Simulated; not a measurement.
A series of runs on BaThO3 (Pm-3m).

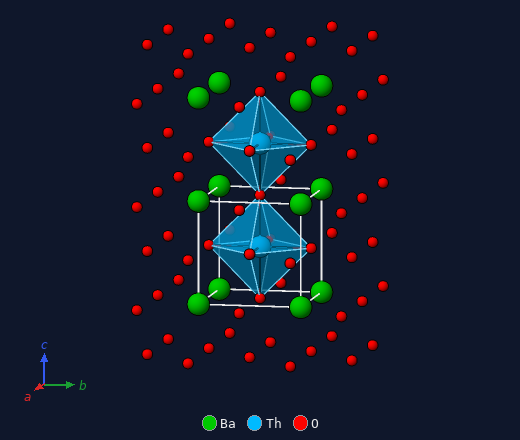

The structure (barium green, thorium blue, oxygen red). 1×1×2 cells are drawn. Some periodic images of atoms are drawn too.

The database entry behind the starting cell is an old determination (1934), so it need not match the best structure at ambient conditions.

```
Ba Th O
1.0
     4.48000    0.00000    0.00000
     0.00000    4.48000    0.00000
     0.00000    0.00000    4.48000
Ba Th O
1 1 3
Cartesian
  0.0000 0.0000 0.0000
  2.2400 2.2400 2.2400
  2.2400 2.2400 0.0000
  0.0000 2.2400 2.2400
  2.2400 0.0000 2.2400
```

The cell and positions come from the Crystallography Open Database and are kept as given unless a step says otherwise. Spin-orbit coupling is left out unless a run names it.

G0W0 on LDA, 6×6×6 mesh, hard PAW files, bands and screening cutoff raised together. Program: an electronic-structure code.

```tsv
run	1000 / bands	G0W0 gap (eV)
2167 bands, 480 eV	0.4615	4.629
1243 bands, 330 eV	0.8045	4.532
322 bands, 130 eV	3.106	4.123
```

Question: Fit the values against 1000 / bands by a straight line and predict the withheld run, 641 bands, 210 eV (1000 / bands = 1.56). How good is the prediction?

Least squares: the means are x = 1.457 and y = 4.428 eV; Σ(x − x̄)(y − ȳ) = -0.7709 and Σ(x − x̄)² = 4.135, so the slope is -0.1864.

G0W0: 4.699 −0.1864 x eV, with an r.m.s. residual of 0.014 eV. It predicts 4.409 eV; the run gave 4.354 eV, a miss of −0.055 eV, 11 % of the range of the series.

With all rows in place the slope between neighbours lies between -0.2834 and -0.1496, so the series is no line and its intercept is not to be trusted; the two rows nearest to it give 4.760 eV.

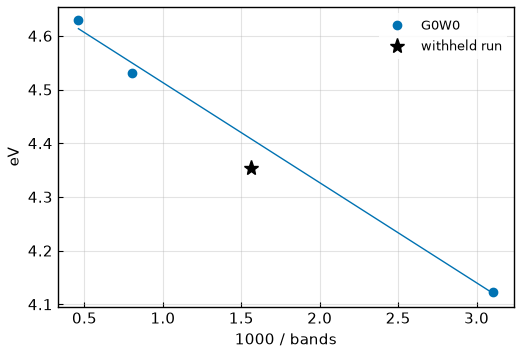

The fit and the withheld run.

Limits: not at the basis limit; f levels unsure; no spin-orbit coupling.

[Paths, hosts, dates, memory and timing lines, banners, echoed tables and standing remarks are left out of the program output.]

Measured cost of this study's runs, whether or not they are used above (G0W0, LDA, BaThO3, 5 atoms, k-mesh 6×6×6, cutoff 930 eV, contour deformation), all on 1 × NVIDIA GB200 (shared by up to 2 runs) with 16 threads of Arm Neoverse V2, shared host:

| empty bands | screening cutoff | wall time |
| --- | --- | --- |
| 302 | 130 eV | 12 s |
| 621 | 210 eV | 26 s |
| 1223 | 330 eV | 83 s |
| 2147 | 480 eV | 5.3 min |

[Logs are printed without paths, hosts, clocks, repeated set-up lines and the standing remarks that a program may print on its own settings, such as how far it seeks lower states.]

[Runs of the session that timed out or met a known fault of the program may be left out.]

[Cells called generated may have been cut or substituted from an entry of the Crystallography Open Database or the Materials Project.]

[Hosts, paths, dates, database ids (printed as entryN), source tags and the programs' standing remarks are cut or masked in the printed files.]
